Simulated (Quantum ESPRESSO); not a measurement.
# MgO (Periclase): potentials for phonons

Wanted: the same phonon run on MgO (Periclase) at several levels.

Main program and level: Quantum ESPRESSO 7.5; DFT LDA, scalar-relativistic, plane waves, PseudoDojo norm-conserving pseudopotentials.

**Measured values to reproduce.**

For MgO, rocksalt (polycrystalline end member, 300 K), “Disentangling orbital and spin exchange interactions for Co2+ on a rocksalt lattice” (2018, arxiv:1807.05012) gives, by powder X-ray diffraction: lattice constant a (cubic cell parameter) 4.2118 ± 0.0001 Å [room-temperature value].

“Infrared Optical Properties of Ferropericlase (Mg1-xFexO): Experiment and Theory” (2007, arxiv:0704.2267) reports for MgO, rocksalt, by infrared reflectance, oscillator fit (wedged single crystal slab, 295 K): ε∞ (high-frequency dielectric constant) 2.95 ± 0.1; infrared mode (TO phonon at Gamma (T1u)) 396.5 cm⁻¹.

The database entry behind the starting cell differs from later determinations by our own check (about 0.1 % long), so it need not match the best structure at ambient conditions.

## 1. Starting point

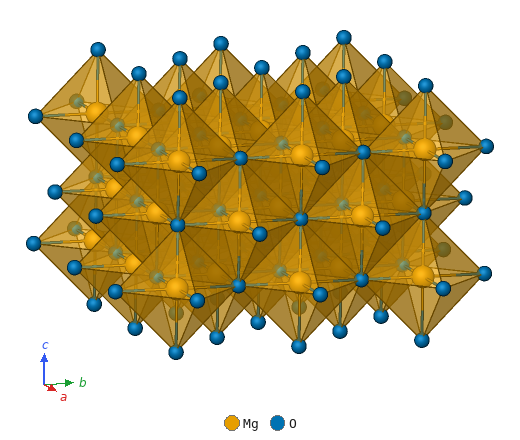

Start, viewed slightly off an axis; magnesium orange, oxygen blue. 2×2×1 cells are drawn. This picture shows the conventional cell, with its axes. Some periodic images of atoms are drawn too.

Structure file:

```
Mg O
1.0
    -2.10850    0.00000    2.10850
     0.00000    2.10850    2.10850
    -2.10850    2.10850    0.00000
Mg O
1 1
Direct
  0.00000 0.00000 0.00000
  0.50000 0.50000 0.50000
```

## 2. A probe with smearing

A cheap run with smearing and empty bands tells whether the crystal has a gap, which decides between fixed occupations and smearing later on.

Input file probe.in:

```
&control
   calculation = 'scf'
   prefix = 'x'
   outdir = './tmp'
   pseudo_dir = './pseudo'
   tprnfor = .true.
   tstress = .true.
   verbosity = 'high'
/
&system
   ibrav = 2
   celldm(1) = 7.96897507
   nat = 2
   ntyp = 2
   ecutwfc = 84.0
   occupations = 'smearing'
   smearing = 'gaussian'
   degauss = 0.01
/
&electrons
   conv_thr = 1.0d-07
   mixing_beta = 0.7
   electron_maxstep = 100
/
ATOMIC_SPECIES
 Mg     24.3050  Mg.upf
 O      15.9990  O.upf
ATOMIC_POSITIONS crystal
 Mg     0.000000000   0.000000000   0.000000000
 O      0.500000000   0.500000000   0.500000000
K_POINTS automatic
 8 8 8 0 0 0
```

Started as:

```bash
OMP_NUM_THREADS=1 mpirun -n 4 pw.x -nk 4 -in probe.in > probe.out
```

Log:

```text
[banners, grids, parts of the stress and lines that vanish by symmetry left out]
Program PWSCF v.7.5
     bravais-lattice index     =            2
     lattice parameter (alat)  =       7.9690  a.u.
[...]
kinetic-energy cutoff     =      84.0000  Ry
     charge density cutoff     =     336.0000  Ry
     scf convergence threshold =      1.0E-07
[...]
Exchange-correlation= SLA  PW   NOGX NOGC
                           (   1   4   0   0   0   0   0)
[...]
48 Sym. Ops., with inversion, found
[...]
(     0          1          0      )
                  (     0          0          1      )
[...]
(  0.0000000  1.0000000  0.0000000 )
                  (  0.0000000  0.0000000  1.0000000 )
[...]
(     1          0         -1      )
                  (     0          0         -1      )
[...]
(  0.0000000 -1.0000000  0.0000000 )
[...]
(     0          1         -1      )
                  (     0          1          0      )
[...]
( -1.0000000  0.0000000  0.0000000 )
                  (  0.0000000  1.0000000  0.0000000 )
[...]
number of k points=    29  Gaussian smearing, width (Ry)=  0.0100
[...]
End of self-consistent calculation
[...]
the Fermi energy is    10.1914 ev
!    total energy              =    -151.83405386 Ry
[...]
convergence has been achieved in   7 iterations
[...]
atom    1 type  1   force =    -0.00000000   -0.00000000   -0.00000000
     atom    2 type  2   force =    -0.00000000   -0.00000000    0.00000000
[...]
Total force =     0.000000     Total SCF correction =     0.000000
[...]
total   stress  (Ry/bohr**3)                   (kbar)     P=      -65.28
[...]
XML data file, charge density, pseudopotentials, collected wavefunctions

   JOB DONE.
```

Wall time 3 s (4 MPI ranks of Arm Neoverse V1, shared host).

This step gave:

```
volume per atom   : 9.374 Å³
pressure          : -6.528 GPa
gap on the k-mesh : 4.655 eV
```

A gap of 4.7 eV opens on this mesh, so the crystal is taken as an insulator; the start stands at -6.5 GPa.

## 3. Relaxing the cell and atoms

Frequencies change by per cents with a per cent of volume, so the structure is first brought to rest at this level of theory.

Input file relax.in:

```
&control
   calculation = 'vc-relax'
   prefix = 'x'
   outdir = './tmp'
   pseudo_dir = './pseudo'
   tprnfor = .true.
   tstress = .true.
   forc_conv_thr = 2.0d-05
   etot_conv_thr = 1.0d-07
   nstep = 40
/
&system
   ibrav = 2
   celldm(1) = 7.96897507
   nat = 2
   ntyp = 2
   ecutwfc = 84.0
   occupations = 'fixed'
   nbnd = 10
/
&electrons
   conv_thr = 1.0d-11
   mixing_beta = 0.7
   electron_maxstep = 100
/
&ions
/
&cell
   press_conv_thr = 0.2
/
ATOMIC_SPECIES
 Mg     24.3050  Mg.upf
 O      15.9990  O.upf
ATOMIC_POSITIONS crystal
 Mg     0.000000000   0.000000000   0.000000000
 O      0.500000000   0.500000000   0.500000000
K_POINTS automatic
 10 10 10 0 0 0
```

Started as:

```bash
OMP_NUM_THREADS=1 mpirun -n 4 pw.x -nk 4 -in relax.in > relax.out
```

Log:

```text
[banners, grids, parts of the stress and lines that vanish by symmetry left out]
[banner, memory and clock lines left out]
Program PWSCF v.7.5

[...]
kinetic-energy cutoff     =      84.0000  Ry
     charge density cutoff     =     336.0000  Ry
     scf convergence threshold =      1.0E-11
[...]
energy convergence thresh.=      1.0E-07
     force convergence thresh. =      2.0E-05
     press convergence thresh. =      2.0E-01
     Exchange-correlation= SLA  PW   NOGX NOGC
                           (   1   4   0   0   0   0   0)
[...]
48 Sym. Ops., with inversion, found
[...]
number of k points=    47
[...]
End of self-consistent calculation
[...]
highest occupied, lowest unoccupied level (ev):     7.6476   12.3031
!    total energy              =    -151.83405589 Ry
[...]
convergence has been achieved in  12 iterations
[...]
atom    1 type  1   force =     0.00000000    0.00000000    0.00000000
     atom    2 type  2   force =     0.00000000    0.00000000   -0.00000000
     Total force =     0.000000     Total SCF correction =     0.000000
[...]
total   stress  (Ry/bohr**3)                   (kbar)     P=      -64.92
[...]
number of bfgs steps    =   0
[...]
CELL_PARAMETERS (alat=  7.96897507)
[...]
ATOMIC_POSITIONS (crystal)
Mg              -0.0000000000        0.0000000000       -0.0000000000
O                0.5000000000        0.5000000000        0.5000000000
[...]
New effective cutoffs (rho, wfc):  342.59   85.88
[...]
End of self-consistent calculation
[...]
highest occupied, lowest unoccupied level (ev):     8.0627   13.0497
!    total energy              =    -151.83516782 Ry
[...]
convergence has been achieved in   7 iterations
[...]
atom    1 type  1   force =    -0.00000000    0.00000000    0.00000000
     atom    2 type  2   force =    -0.00000000   -0.00000000    0.00000000
     Total force =     0.000000     Total SCF correction =     0.000000
[...]
total   stress  (Ry/bohr**3)                   (kbar)     P=      -12.63
[...]
number of bfgs steps    =   1
[...]
CELL_PARAMETERS (alat=  7.96897507)
[...]
ATOMIC_POSITIONS (crystal)
Mg              -0.0000000000        0.0000000000       -0.0000000000
O                0.5000000000        0.5000000000        0.5000000000
[...]
New effective cutoffs (rho, wfc):  344.40   86.34
[...]
End of self-consistent calculation
[...]
highest occupied, lowest unoccupied level (ev):     8.1630   13.2306
!    total energy              =    -151.83520672 Ry
[...]
convergence has been achieved in   7 iterations
[...]
atom    1 type  1   force =     0.00000000    0.00000000    0.00000000
     atom    2 type  2   force =     0.00000000    0.00000000   -0.00000000
     Total force =     0.000000     Total SCF correction =     0.000000
[...]
total   stress  (Ry/bohr**3)                   (kbar)     P=        0.79
[...]
number of bfgs steps    =   2
[...]
CELL_PARAMETERS (alat=  7.96897507)
[...]
ATOMIC_POSITIONS (crystal)
[...]
New effective cutoffs (rho, wfc):  344.29   86.31
[...]
End of self-consistent calculation
[...]
highest occupied, lowest unoccupied level (ev):     8.1571   13.2199
!    total energy              =    -151.83520688 Ry
[...]
convergence has been achieved in   5 iterations
[...]
atom    1 type  1   force =    -0.00000000   -0.00000000   -0.00000000
     atom    2 type  2   force =     0.00000000   -0.00000000    0.00000000
     Total force =     0.000000     Total SCF correction =     0.000000
[...]
total   stress  (Ry/bohr**3)                   (kbar)     P=       -0.01
[...]
number of bfgs steps    =   3
[...]
small trust_radius: resetting bfgs history
[...]
CELL_PARAMETERS (alat=  7.96897507)
[...]
ATOMIC_POSITIONS (crystal)
[...]
New effective cutoffs (rho, wfc):  344.29   86.31
[...]
End of self-consistent calculation
[...]
highest occupied, lowest unoccupied level (ev):     8.1571   13.2200
!    total energy              =    -151.83520688 Ry
[...]
convergence has been achieved in   1 iterations
[...]
atom    1 type  1   force =    -0.00000000    0.00000000   -0.00000000
     atom    2 type  2   force =    -0.00000000   -0.00000000    0.00000000
     Total force =     0.000000     Total SCF correction =     0.000000
[...]
total   stress  (Ry/bohr**3)                   (kbar)     P=        0.00
[...]
bfgs converged in   5 scf cycles and   4 bfgs steps
[...]
End of BFGS Geometry Optimization
     Final enthalpy           =    -151.8352068751 Ry
     File ./tmp/x.bfgs deleted, as requested
[...]
CELL_PARAMETERS (alat=  7.96897507)
[...]
ATOMIC_POSITIONS (crystal)
Mg              -0.0000000000        0.0000000000        0.0000000000
O                0.5000000000        0.5000000000        0.5000000000
[...]
Final scf calculation at the relaxed structure.
[...]
kinetic-energy cutoff     =      84.0000  Ry
     charge density cutoff     =     336.0000  Ry
     scf convergence threshold =      1.0E-13
[...]
press convergence thresh. =      2.0E-01
     Exchange-correlation= SLA  PW   NOGX NOGC
                           (   1   4   0   0   0   0   0)
[...]
48 Sym. Ops., with inversion, found
[...]
number of k points=    47
[...]
End of self-consistent calculation
[...]
highest occupied, lowest unoccupied level (ev):     8.1572   13.2199
!    total energy              =    -151.83519197 Ry
[...]
convergence has been achieved in  12 iterations
[...]
atom    1 type  1   force =    -0.00000000   -0.00000000    0.00000000
     atom    2 type  2   force =     0.00000000    0.00000000   -0.00000000
     Total force =     0.000000     Total SCF correction =     0.000000
[...]
total   stress  (Ry/bohr**3)                   (kbar)     P=       -0.46
[...]
XML data file, charge density, pseudopotentials, collected wavefunctions
```

It took 19 s on 4 MPI ranks.

The steps of the relaxation:

```csv
step,energy less that of the first step (eV),largest force (eV/Å),pressure (GPa),volume (Å³)
1,0.0000,0.0000,-6.49,18.75
2,-0.0151,0.0000,-1.26,18.13
3,-0.0157,0.0000,0.08,17.99
4,-0.0157,0.0000,0.00,18.00
5,-0.0157,0.0000,0.00,18.00
6,-0.0155,0.0000,-0.05,18.00
```

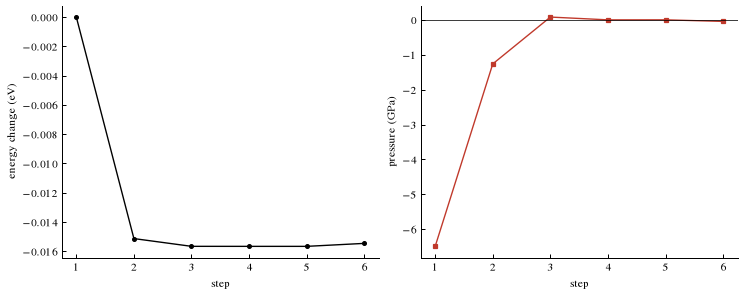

Energy and pressure along the relaxation.

```csv
"conventional cell, symmetrised",before,after,change
a (Å),4.217,4.160,-1.3 %
b (Å),4.217,4.160,-1.3 %
c (Å),4.217,4.160,-1.3 %
volume (Å³/atom),9.37,9.00,-4.0 %
```

The relaxed structure:

```xyz
2
Lattice="-2.0801 0.0000 2.0801 0.0000 2.0801 2.0801 -2.0801 2.0801 0.0000" Properties=species:S:1:pos:R:3 pbc="T T T"
Mg    0.0000    0.0000    0.0000
O    -2.0801    2.0801    2.0801
```

The last row of the table of steps is pw.x's closing run on a basis chosen anew for the final cell, so its energy can jump.

Read from the output:

| Item | Value |
| --- | --- |
| volume per atom | 9.000 Å³ |
| pressure | -0.04600 GPa |
| gap on the k-mesh | 5.063 eV |

The volume changes by -4.0 % from the cell with which this run began.

## 4. Self-consistent run for the response

The response is built on this ground state, so it is converged far tighter than an energy would need. With a gap, occupations are fixed, which also allows the response to an electric field.

Input file scf.in:

```
&control
   calculation = 'scf'
   prefix = 'x'
   outdir = './tmp'
   pseudo_dir = './pseudo'
   tprnfor = .true.
   tstress = .true.
/
&system
   ibrav = 2
   celldm(1) = 7.86160508
   nat = 2
   ntyp = 2
   ecutwfc = 84.0
   occupations = 'fixed'
   nbnd = 10
/
&electrons
   conv_thr = 1.0d-12
   mixing_beta = 0.7
   electron_maxstep = 100
/
ATOMIC_SPECIES
 Mg     24.3050  Mg.upf
 O      15.9990  O.upf
ATOMIC_POSITIONS crystal
 Mg     0.000000000   0.000000000   0.000000000
 O      0.500000000   0.500000000   0.500000000
K_POINTS automatic
 12 12 12 0 0 0
```

Started as:

```bash
OMP_NUM_THREADS=1 mpirun -n 4 pw.x -nk 4 -in scf.in > scf.out
```

Log:

```text
[banners, grids, parts of the stress and lines that vanish by symmetry left out]
[banner, memory and clock lines left out]
Program PWSCF v.7.5

[...]
kinetic-energy cutoff     =      84.0000  Ry
     charge density cutoff     =     336.0000  Ry
     scf convergence threshold =      1.0E-12
[...]
Exchange-correlation= SLA  PW   NOGX NOGC
                           (   1   4   0   0   0   0   0)
[...]
48 Sym. Ops., with inversion, found
[...]
number of k points=    72
[...]
End of self-consistent calculation
[...]
highest occupied, lowest unoccupied level (ev):     8.1572   13.2199
!    total energy              =    -151.83519227 Ry
[...]
convergence has been achieved in  12 iterations
[...]
atom    1 type  1   force =     0.00000000    0.00000000    0.00000000
     atom    2 type  2   force =     0.00000000    0.00000000    0.00000000
     Total force =     0.000000     Total SCF correction =     0.000000
[...]
total   stress  (Ry/bohr**3)                   (kbar)     P=       -0.46
[...]
XML data file, charge density, pseudopotentials, collected wavefunctions
```

Wall time 7.3 s (4 MPI ranks); 29 s of CPU time.

The cell stands at -0.046 GPa, close enough for phonons.

(Part 1 of 3 ends here.)

[Host names and launcher messages were left out of these logs when they were recorded.]

[Logs are printed without paths, hosts, clocks, repeated set-up lines and the standing remarks that a program may print on its own settings, such as how far it seeks lower states.]

[Hosts, paths, dates, database ids (printed as entryN), source tags and the programs' standing remarks are cut or masked in the printed files.]
